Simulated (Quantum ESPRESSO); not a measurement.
# TePb (Fm-3m): phonons by level of theory, part 2 of 6

Wanted: the same phonon run on TePb (Fm-3m) at several levels.

Quantum ESPRESSO 7.5; DFT LDA, scalar-relativistic, plane waves, PseudoDojo norm-conserving pseudopotentials.

So far. Step 2 (A first look): A gap of 0.66 eV opens on this mesh, so the crystal is taken as an insulator; the start stands at -1.7 GPa. Step 4 (Self-consistent run for the response): The cell stands at -0.0030 GPa, close enough for phonons.

### Step 5. Linear response at Γ

At q = 0 one unit cell holds all displacements; symmetry groups them into irreducible representations that are solved one by one. The response to a field gives ε∞ and the Born charges, which polar modes need.

Input file ph.in:

```
phonons
&INPUTPH
  prefix = 'x'
  outdir = './tmp'
  fildyn = 'g.dyn'
  tr2_ph = 1.0d-18
  epsil  = .true.
/
0.000000000000 0.000000000000 0.000000000000
```

Launch:

```sh
$ OMP_NUM_THREADS=1 mpirun -n 4 ph.x -nk 4 -in ph.in > ph.out
```

The program printed:

```text
[banners, grids, parts of the stress and lines that vanish by symmetry left out]
[banner, memory and clock lines left out]
Program PHONON v.7.5

     ./tmp/x.save/

     IMPORTANT: XC functional enforced from input :
     Exchange-correlation= PW
                           (   1   4   0   0   0   0   0)
     Any further DFT definition will be discarded
     Please, verify this is what you really want

     G-vector sticks info

     Reading collected, re-writing distributed wavefunctions in ./tmp/

     Number and degeneracy of irreps per q-point
       N         xq(1)         xq(2)         xq(3)   N irreps
       1   0.000000000   0.000000000   0.000000000       2
        3   3

     Calculation of q =    0.0000000   0.0000000   0.0000000

     phonons

     bravais-lattice index     =            2
     lattice parameter (alat)  =      12.0572  a.u.
     unit-cell volume          =     438.2047 (a.u.)^3
     number of atoms/cell      =            2
     number of atomic types    =            2
     kinetic-energy cut-off    =      82.0000  Ry
     charge density cut-off    =     328.0000  Ry
     convergence threshold     =      1.0E-18
     beta                      =       0.7000
     number of iterations used =            4
     Exchange-correlation= PW
                           (   1   4   0   0   0   0   0)

     celldm(1)=   12.05718  celldm(2)=    0.00000  celldm(3)=    0.00000
     celldm(4)=    0.00000  celldm(5)=    0.00000  celldm(6)=    0.00000

     crystal axes: (cart. coord. in units of alat)
               a(1) = ( -0.5000  0.0000  0.5000 )
               a(2) = (  0.0000  0.5000  0.5000 )
               a(3) = ( -0.5000  0.5000  0.0000 )

     reciprocal axes: (cart. coord. in units 2 pi/alat)
               b(1) = ( -1.0000 -1.0000  1.0000 )
               b(2) = (  1.0000  1.0000  1.0000 )
               b(3) = ( -1.0000  1.0000 -1.0000 )

     Atoms inside the unit cell:

     Cartesian axes

     site n.  atom      mass           positions (alat units)
        1  Te    127.6000   tau(    1) = (   -0.50000    0.50000    0.50000  )
        2  Pb    207.2000   tau(    2) = (    0.00000    0.00000    0.00000  )

     Computing dynamical matrix for
                    q = (   0.0000000   0.0000000   0.0000000 )

     49 Sym.Ops. (with q -> -q+G )

     G cutoff = 1207.8290  (  43895 G-vectors)     FFT grid: ( 50, 50, 50)
     number of k points=    29
                       cart. coord. in units 2pi/alat
        k(    1) = (   0.0000000   0.0000000   0.0000000), wk =   0.0039062
        k(    2) = (  -0.1250000   0.1250000  -0.1250000), wk =   0.0312500
        k(    3) = (  -0.2500000   0.2500000  -0.2500000), wk =   0.0312500
        [... further k-points left out ...]

     PseudoPot. # 1 for Te read from file:
     ./pseudo/Te.upf
     Pseudo is Norm-conserving + core correction, Zval = 16.0
     Using radial grid of 1278 points,  6 beta functions with:
                l(1) =   0
                l(2) =   0
                l(3) =   1
                l(4) =   1
                l(5) =   2
                l(6) =   2

     PseudoPot. # 2 for Pb read from file:
     ./pseudo/Pb.upf
     Pseudo is Norm-conserving + core correction, Zval = 14.0
     Using radial grid of 1638 points,  6 beta functions with:
                l(1) =   0
                l(2) =   0
                l(3) =   1
                l(4) =   1
                l(5) =   2
                l(6) =   2

     Mode symmetry, O_h (m-3m)  point group:

     Electric field:
     Dielectric constant
     Born effective charges as d Force / d E

     Atomic displacements:
     There are    2 irreducible representations

     Representation     1      3 modes -  To be done

     Representation     2      3 modes -  To be done

     Alpha used in Ewald sum =   2.8000

     Electric Fields Calculation

      iter #   1   av.it.:   7.3
      thresh= 1.000E-02 alpha_mix =  0.700 |ddv_scf|^2 =  1.581E-07

      iter #   2   av.it.:  14.3
      thresh= 3.976E-05 alpha_mix =  0.700 |ddv_scf|^2 =  6.465E-08

      iter #   3   av.it.:  13.8
      thresh= 2.543E-05 alpha_mix =  0.700 |ddv_scf|^2 =  1.508E-09

      iter #   4   av.it.:  14.3
      thresh= 3.884E-06 alpha_mix =  0.700 |ddv_scf|^2 =  8.724E-11

      iter #   5   av.it.:  14.0
      thresh= 9.340E-07 alpha_mix =  0.700 |ddv_scf|^2 =  4.619E-12

      iter #   6   av.it.:  14.1
      thresh= 2.149E-07 alpha_mix =  0.700 |ddv_scf|^2 =  7.602E-15

      iter #   7   av.it.:  14.2
      thresh= 8.719E-09 alpha_mix =  0.700 |ddv_scf|^2 =  3.767E-17

      iter #   8   av.it.:  14.2
      thresh= 6.137E-10 alpha_mix =  0.700 |ddv_scf|^2 =  1.351E-18

      iter #   9   av.it.:  14.1
      thresh= 1.162E-10 alpha_mix =  0.700 |ddv_scf|^2 =  5.669E-21

     End of electric fields calculation

          Dielectric constant in cartesian axis

          (      34.583419663       0.000000000      -0.000000000 )
          (      -0.000000000      34.583419663       0.000000000 )
          (       0.000000000       0.000000000      34.583419663 )

          Effective charges (d Force / dE) in cartesian axis without acoustic sum rule applied (asr)

           atom    1  Te    Mean Z*:       -5.90127
      Ex  (       -5.90127       -0.00000       -0.00000 )
      Ey  (       -0.00000       -5.90127        0.00000 )
      Ez  (       -0.00000        0.00000       -5.90127 )
           atom    2  Pb    Mean Z*:        5.84587
      Ex  (        5.84587       -0.00000       -0.00000 )
      Ey  (       -0.00000        5.84587        0.00000 )
      Ez  (       -0.00000        0.00000        5.84587 )

          Effective charges Sum: Mean:       -0.05540
             -0.05540       -0.00000       -0.00000
             -0.00000       -0.05540        0.00000
             -0.00000        0.00000       -0.05540

          Effective charges (d Force / dE) in cartesian axis with asr applied:
           atom    1  Te    Mean Z*:       -5.87357
      E*x (       -5.87357       -0.00000       -0.00000 )
      E*y (       -0.00000       -5.87357        0.00000 )
      E*z (       -0.00000       -0.00000       -5.87357 )
           atom    2  Pb    Mean Z*:        5.87357
      E*x (        5.87357        0.00000        0.00000 )
      E*y (        0.00000        5.87357       -0.00000 )
      E*z (        0.00000        0.00000        5.87357 )

     Representation #   1 modes #   1   2   3

     Self-consistent Calculation

      iter #   1   av.it.:   8.1
      thresh= 1.000E-02 alpha_mix =  0.700 |ddv_scf|^2 =  1.388E-06

      iter #   2   av.it.:  14.3
      thresh= 1.178E-04 alpha_mix =  0.700 |ddv_scf|^2 =  9.075E-07

      iter #   3   av.it.:  13.9
      thresh= 9.526E-05 alpha_mix =  0.700 |ddv_scf|^2 =  8.945E-10

      iter #   4   av.it.:  14.1
      thresh= 2.991E-06 alpha_mix =  0.700 |ddv_scf|^2 =  5.985E-11

      iter #   5   av.it.:  14.7
      thresh= 7.736E-07 alpha_mix =  0.700 |ddv_scf|^2 =  2.280E-12

[...]
End of self-consistent calculation

     Convergence has been achieved

     Representation #   2 modes #   4   5   6

     Self-consistent Calculation

[...]
iter #   3   av.it.:  14.2
      thresh= 9.538E-05 alpha_mix =  0.700 |ddv_scf|^2 =  7.252E-09

      iter #   4   av.it.:  14.1
      thresh= 8.516E-06 alpha_mix =  0.700 |ddv_scf|^2 =  1.170E-10

      iter #   5   av.it.:  14.2
      thresh= 1.082E-06 alpha_mix =  0.700 |ddv_scf|^2 =  4.567E-13

      iter #   6   av.it.:  14.2
      thresh= 6.758E-08 alpha_mix =  0.700 |ddv_scf|^2 =  7.257E-15

      iter #   7   av.it.:  13.9
      thresh= 8.519E-09 alpha_mix =  0.700 |ddv_scf|^2 =  1.637E-16

      iter #   8   av.it.:  13.6
      thresh= 1.279E-09 alpha_mix =  0.700 |ddv_scf|^2 =  3.756E-18

      iter #   9   av.it.:  14.3
      thresh= 1.938E-10 alpha_mix =  0.700 |ddv_scf|^2 =  4.075E-20

     End of self-consistent calculation

     Convergence has been achieved

     Number of q in the star =    1
     List of q in the star:
          1   0.000000000   0.000000000   0.000000000

          Dielectric constant in cartesian axis

          (      34.583419663       0.000000000      -0.000000000 )
          (      -0.000000000      34.583419663       0.000000000 )
          (       0.000000000       0.000000000      34.583419663 )

          Effective charges (d Force / dE) in cartesian axis without acoustic sum rule applied (asr)

           atom    1  Te    Mean Z*:       -5.90127
      Ex  (       -5.90127       -0.00000       -0.00000 )
      Ey  (       -0.00000       -5.90127        0.00000 )
      Ez  (       -0.00000        0.00000       -5.90127 )
           atom    2  Pb    Mean Z*:        5.84587
      Ex  (        5.84587       -0.00000       -0.00000 )
      Ey  (       -0.00000        5.84587        0.00000 )
      Ez  (       -0.00000        0.00000        5.84587 )

          Effective charges Sum: Mean:       -0.05540
             -0.05540       -0.00000       -0.00000
             -0.00000       -0.05540        0.00000
             -0.00000        0.00000       -0.05540

          Effective charges (d Force / dE) in cartesian axis with asr applied:
           atom    1  Te    Mean Z*:       -5.87357
      E*x (       -5.87357       -0.00000       -0.00000 )
      E*y (       -0.00000       -5.87357        0.00000 )
      E*z (       -0.00000       -0.00000       -5.87357 )
           atom    2  Pb    Mean Z*:        5.87357
      E*x (        5.87357        0.00000        0.00000 )
      E*y (        0.00000        5.87357       -0.00000 )
      E*z (        0.00000        0.00000        5.87357 )

     Diagonalizing the dynamical matrix

     q = (    0.000000000   0.000000000   0.000000000 )

 **************************************************************************
     freq (    1) =       0.032064 [THz] =       1.069546 [cm-1]
     freq (    2) =       0.032064 [THz] =       1.069546 [cm-1]
     freq (    3) =       0.032064 [THz] =       1.069546 [cm-1]
     freq (    4) =       1.345353 [THz] =      44.876133 [cm-1]
     freq (    5) =       1.345353 [THz] =      44.876133 [cm-1]
     freq (    6) =       1.345353 [THz] =      44.876133 [cm-1]
 **************************************************************************

     Mode symmetry, O_h (m-3m)  point group:

     freq (   1-   3) =          1.1  [cm-1]   --> T_1u G_15  G_4- I
     freq (   4-   6) =         44.9  [cm-1]   --> T_1u G_15  G_4- I
```

Wall time 8 min (4 MPI ranks of Arm Neoverse V1, shared host); 32 min of CPU time.

Read from the output:

| Property | Result |
| --- | --- |
| miss of the charge sum rule | 0.05540 e |
| largest acoustic frequency at the zone centre before the sum rule | 1.07 cm⁻¹ |
| highest optical zone-centre mode (no LO-TO term) | 44.88 cm⁻¹ |
| lowest optical zone-centre mode | 44.88 cm⁻¹ |
| mean high-frequency dielectric constant | 34.58 |
| largest Born charge in size (third of the trace) | 5.901 e |

Born charge (rows field, columns displacement), before the sum rule (e), principal values of the symmetric part by kind of site:

| atom | atoms with these values | low | middle | high | mean |
| --- | --- | --- | --- | --- | --- |
| Te1 | 1 | -5.90 | -5.90 | -5.90 | -5.90 |
| Pb2 | 1 | 5.85 | 5.85 | 5.85 | 5.85 |

In full for Pb2:

```
5.85 0.00 0.00
0.00 5.85 0.00
0.00 0.00 5.85
```

High-frequency dielectric tensor:

```
34.58  0.00  0.00
 0.00 34.58  0.00
 0.00  0.00 34.58
```

The acoustic modes at Γ come out as far as 1.1 cm⁻¹ from zero, where they should vanish, a small numerical error; the Born charges miss their sum rule by 0.055 e, too much: mesh or cutoff is short for the field response.

### Step 6. Zone-centre analysis

A rigid shift of the crystal must cost nothing, but grids and finite bases break this; the acoustic sum rule is imposed before the matrix is diagonalised again. With Born charges the intensities follow, and the static dielectric tensor.

Input file dynmat.in:

```
&INPUT
  fildyn = 'g.dyn'
  asr    = 'simple'
  fileig = 'dynmat.eig'
  lperm  = .true.
/
```

Launch:

```sh
$ dynmat.x -in dynmat.in > dynmat.out
```

The program printed:

```text
[banner, memory and clock lines left out]
Program DYNMAT v.7.5

     Reading Dynamical Matrix from file g.dyn
     ...Force constants read
     ...epsilon and Z* read
     A direction for q was not specified:TO-LO splitting will be absent

     Polarizability (A^3 units)
     multiply by 0.082004 for Clausius-Mossotti correction
       173.538347   -0.000000    0.000000
         0.000000  173.538347    0.000000
        -0.000000    0.000000  173.538347

     IR activities are in (D/A)^2/amu units

# mode   [cm-1]    [THz]      IR
    1      0.00    0.0000    0.0000
    2      0.00    0.0000    0.0000
    3      0.00    0.0000    0.0000
    4     44.84    1.3441   10.0790
    5     44.84    1.3441   10.0790
    6     44.84    1.3441   10.0790

Electronic dielectric permittivity tensor (relative, adimensional)
        34.583420   -0.000000    0.000000
         0.000000   34.583420    0.000000
        -0.000000    0.000000   34.583420

 ... with zone-center polar mode contributions
       199.268064    0.000000    0.000000
         0.000000  199.268064    0.000000
         0.000000    0.000000  199.268064
```

Elapsed: 0.45 s, on 1 thread.

Read from the output:

* highest optical zone-centre mode (no LO-TO term): 44.84 cm⁻¹
* lowest optical zone-centre mode: 44.84 cm⁻¹
* mean static dielectric constant: 199.3

Unit eigenvectors of the mass-weighted matrix after the sum rule; no LO-TO term. Modes at Γ, with each element's share of the kinetic energy:

| mode | frequency (cm⁻¹) | symmetry | Te % | Pb % |
| --- | --- | --- | --- | --- |
| 1 | 0.0 | acoustic | 38 | 62 |
| 2 | 0.0 | acoustic | 38 | 62 |
| 3 | 0.0 | acoustic | 38 | 62 |
| 4 | 44.8 | T1u | 62 | 38 |
| 5 | 44.8 | T1u | 62 | 38 |
| 6 | 44.8 | T1u | 62 | 38 |

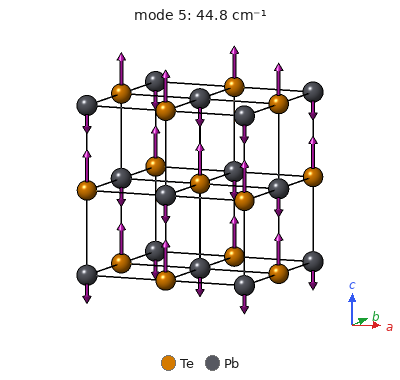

Displacement patterns of mode 5 at Γ; arrows are exaggerated. Some periodic images of atoms are drawn too.

Degenerate modes summed, no LO-TO term. Lines of the infrared spectrum (strongest = 100):

| position (cm⁻¹) | lines merged | label | IR intensity, relative |
| --- | --- | --- | --- |
| 45 | 3 | T1u | 100 |

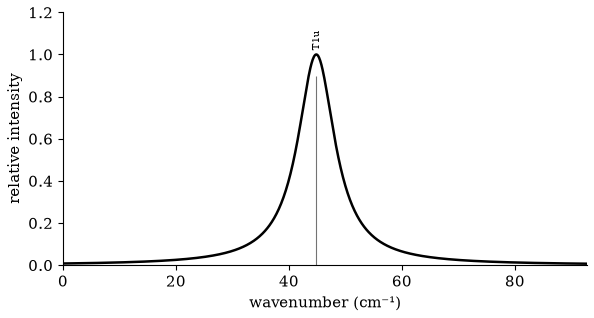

The infrared spectrum, broadened with Lorentzians of width 8 cm⁻¹; bars mark the lines.

Static dielectric tensor (ions relaxed, fixed cell):

```
199.3   0.0   0.0
  0.0 199.3   0.0
  0.0   0.0 199.3
```

The rule moves no optical mode by more than 0.1 cm⁻¹.

### Step 7. The LO-TO splitting (1 0 0)

A longitudinal polar mode sets up a macroscopic field that stiffens it; the term hangs on the direction from which q goes to zero.

Input file dynmat.in:

```
&INPUT
  fildyn = 'g.dyn'
  asr    = 'simple'
  fileig = 'dynmat.eig'
  q(1)   = 1.0
  q(2)   = 0.0
  q(3)   = 0.0
/
```

Launch:

```sh
$ dynmat.x -in dynmat.in > dynmat.out
```

The program printed:

```text
[banner, memory and clock lines left out]
Program DYNMAT v.7.5

     Reading Dynamical Matrix from file g.dyn
     ...Force constants read
     ...epsilon and Z* read

     Polarizability (A^3 units)
     multiply by 0.082004 for Clausius-Mossotti correction
       173.538347   -0.000000    0.000000
         0.000000  173.538347    0.000000
        -0.000000    0.000000  173.538347

     IR activities are in (D/A)^2/amu units

# mode   [cm-1]    [THz]      IR
    1     -0.00   -0.0000    0.0000
    2      0.00    0.0000    0.0000
    3      0.00    0.0000    0.0000
    4     44.84    1.3441   10.0790
    5     44.84    1.3441   10.0790
    6    107.62    3.2264   10.0790
```

It took 0.45 s on 1 thread.

This step gave:

```yaml
highest_mode_moved_by_the_lo_to_term: 107.6 cm⁻¹
```

Zone-centre frequencies as printed; negative means imaginary. Modes:

| mode | frequency (cm⁻¹) |
| --- | --- |
| 1 | 0 |
| 2 | 0 |
| 3 | 0 |
| 4 | 44.84 |
| 5 | 44.84 |
| 6 | 107.6 |

The field moves one mode, from 45 to 108 cm⁻¹; the others stay.

### Step 8. Relaxing the cell and atoms, PBE, PseudoDojo NC

Each level has its own equilibrium cell, and frequencies belong to that cell.

The potential files change with the level, under the same file names as before.

This step: DFT PBE, scalar-relativistic, plane waves, PseudoDojo norm-conserving pseudopotentials (Quantum ESPRESSO 7.5).

Input file relax.in:

```
&CONTROL
  calculation   = 'vc-relax'
  prefix        = 'x'
  outdir        = './tmp'
  pseudo_dir    = './pseudo'
  tprnfor       = .true.
  tstress       = .true.
  forc_conv_thr = 2.0d-05
  etot_conv_thr = 1.0d-07
  nstep         = 40
/
&SYSTEM
  ibrav       = 2
  celldm(1)   = 12.05717781
  nat         = 2
  ntyp        = 2
  ecutwfc     = 98
  occupations = 'fixed'
  nbnd        = 17
/
&ELECTRONS
  conv_thr         = 1.0d-11
  mixing_beta      = 0.7
  electron_maxstep = 100
/
&IONS
/
&CELL
  press_conv_thr = 0.2
/
ATOMIC_SPECIES
 Te    127.6000  Te.upf
 Pb    207.2000  Pb.upf
ATOMIC_POSITIONS crystal
 Te     0.500000000   0.500000000   0.500000000
 Pb     0.000000000   0.000000000   0.000000000
K_POINTS automatic
 8 8 8 0 0 0
```

Launch:

```sh
$ OMP_NUM_THREADS=1 mpirun -n 4 pw.x -nk 4 -in relax.in > relax.out
```

The program printed:

```text
[banners, grids, parts of the stress and lines that vanish by symmetry left out]
[banner, memory and clock lines left out]
Program PWSCF v.7.5

[...]
kinetic-energy cutoff     =      98.0000  Ry
     charge density cutoff     =     392.0000  Ry
     scf convergence threshold =      1.0E-11
[...]
energy convergence thresh.=      1.0E-07
     force convergence thresh. =      2.0E-05
     press convergence thresh. =      2.0E-01
     Exchange-correlation= PBE
                           (   1   4   3   4   0   0   0)
[...]
48 Sym. Ops., with inversion, found
[...]
number of k points=    29
[...]
End of self-consistent calculation
[...]
highest occupied, lowest unoccupied level (ev):     9.6827   10.3329
!    total energy              =    -350.53774461 Ry
[...]
convergence has been achieved in  11 iterations
[...]
kinetic-energy cutoff     =      98.0000  Ry
     charge density cutoff     =     392.0000  Ry
     scf convergence threshold =      1.0E-13
[...]
press convergence thresh. =      2.0E-01
     Exchange-correlation= PBE
                           (   1   4   3   4   0   0   0)
[...]
48 Sym. Ops., with inversion, found
[...]
number of k points=    29
[...]
End of self-consistent calculation
[...]
highest occupied, lowest unoccupied level (ev):     8.2378    9.0709
!    total energy              =    -350.54297224 Ry
[...]
convergence has been achieved in  14 iterations
[...]
atom    1 type  1   force =     0.00000000    0.00000000    0.00000000
     atom    2 type  2   force =    -0.00000000   -0.00000000    0.00000000
     Total force =     0.000000     Total SCF correction =     0.000000
[...]
total   stress  (Ry/bohr**3)                   (kbar)     P=       -0.05
[...]
XML data file, charge density, pseudopotentials, collected wavefunctions
```

Elapsed: 2.7 min, on 4 MPI ranks.

Relaxation path:

| step | energy less that of the first step (eV) | largest force (eV/Å) | pressure (GPa) | volume (Å³) |
| --- | --- | --- | --- | --- |
| 1 | 0.0000 | 0.0000 | 4.14 | 64.94 |
| 2 | -0.0306 | 0.0000 | 3.00 | 66.31 |
| 3 | -0.0539 | 0.0000 | 1.87 | 67.85 |
| 4 | -0.0701 | 0.0000 | 0.38 | 70.21 |
| 5 | -0.0709 | 0.0000 | 0.03 | 70.84 |
| 6 | -0.0709 | 0.0000 | 0.00 | 70.89 |
| 7 | -0.0709 | 0.0000 | 0.00 | 70.89 |
| 8 | -0.0711 | 0.0000 | -0.01 | 70.89 |

| conventional cell, symmetrised | before | after | change |
| --- | --- | --- | --- |
| a (Å) | 6.380 | 6.570 | +3.0 % |
| b (Å) | 6.380 | 6.570 | +3.0 % |
| c (Å) | 6.380 | 6.570 | +3.0 % |
| volume (Å³/atom) | 32.47 | 35.44 | +9.2 % |

Final coordinates:

```xyz
2
Lattice="-3.2848 0.0000 3.2848 0.0000 3.2848 3.2848 -3.2848 3.2848 0.0000" Properties=species:S:1:pos:R:3 pbc="T T T"
Te   -3.2848    3.2848    3.2848
Pb    0.0000    0.0000    0.0000
```

Numbers from this step:

```yaml
volume_per_atom: 35.44 Å³
pressure: -0.005 GPa
gap_on_the_k_mesh: 0.8331 eV
```

The volume changes by +9.2 % from the cell with which this run began.

(Continued in part 3 of 6.)

[Host names and launcher messages were left out of these logs when they were recorded.]

[Logs are printed without paths, hosts, clocks, repeated set-up lines and the standing remarks that a program may print on its own settings, such as how far it seeks lower states.]

[Hosts, paths, dates, database ids (printed as entryN), source tags and the programs' standing remarks are cut or masked in the printed files.]
